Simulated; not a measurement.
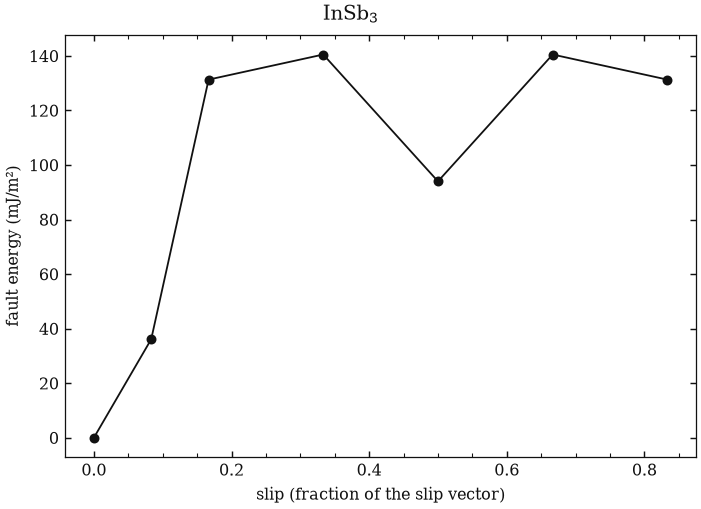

The plot gives the computed fault energy against slip for InSb₃, space group Pm-3m (No. 221).

The given structure:
```yaml
crystal:
  lattice:
    - [0.00000, -4.81384, 0.00000]
    - [0.00000, 0.00000, -4.81384]
    - [9.62767, 0.00000, 0.00000]
  atoms:
    - { symbol: In, position: [0.00000, 0.00000, 0.37500] }
    - { symbol: In, position: [0.00000, 0.00000, 0.87500] }
    - { symbol: Sb, position: [0.00000, 0.50000, 0.12500] }
    - { symbol: Sb, position: [0.00000, 0.50000, 0.62500] }
    - { symbol: Sb, position: [0.50000, 0.50000, 0.37500] }
    - { symbol: Sb, position: [0.50000, 0.50000, 0.87500] }
    - { symbol: Sb, position: [0.50000, 0.00000, 0.12500] }
    - { symbol: Sb, position: [0.50000, 0.00000, 0.62500] }
```

How it was computed, with an electronic-structure code: rigid slide of a crystal across a plane by tilting cell vector c, one fault a cell, unrelaxed, by plane-wave density functional theory with PAW datasets, free energies less that of the undisturbed cell; scalar-relativistic. Level: PBE, no spin polarisation.

wave cutoff 420 eV; k mesh 10×10×5; occupations Gaussian; smearing width 0.15 eV; k shift (0, 0, 0) (mesh steps); start relaxed; height of the cut 0 (fraction of cell vector c); slip vector (1, -1) (multiples of cell vectors a and b).

The points at slip 0.6667 and 0.8333 follow from computed ones by symmetry.

From this curve and the settings, what does the calculation give for the shear traction at the same points?

The shear traction goes from 0.00 GPa at slip 0.0000 to −1.61 GPa at 0.8333, not monotonically, with a high of 1.61 GPa at 0.1667.

```
slip (fraction of the slip vector)  shear traction (GPa)
                            0.0000                  0.00
                            0.0833                  1.38
                            0.1667                  1.61
                            0.3333                 -1.23
                            0.5000                  0.00
                            0.6667                  1.23
                            0.8333                 -1.61
```

Time and hardware: 5 of the runs behind this (PBE single point; inputs of 8 atoms) took 42 s to 1.9 min of wall time each (median 1.7 min), on 2 threads of Intel Xeon Platinum 8175M (Skylake/Cascade Lake). Launch command: `dft run input.yaml --threads 2 --pin off --max-ram 5120MiB --backend cpu --events-out ev --progress --plain --runs-dir out`. The hosts were shared, and the program was a development build.
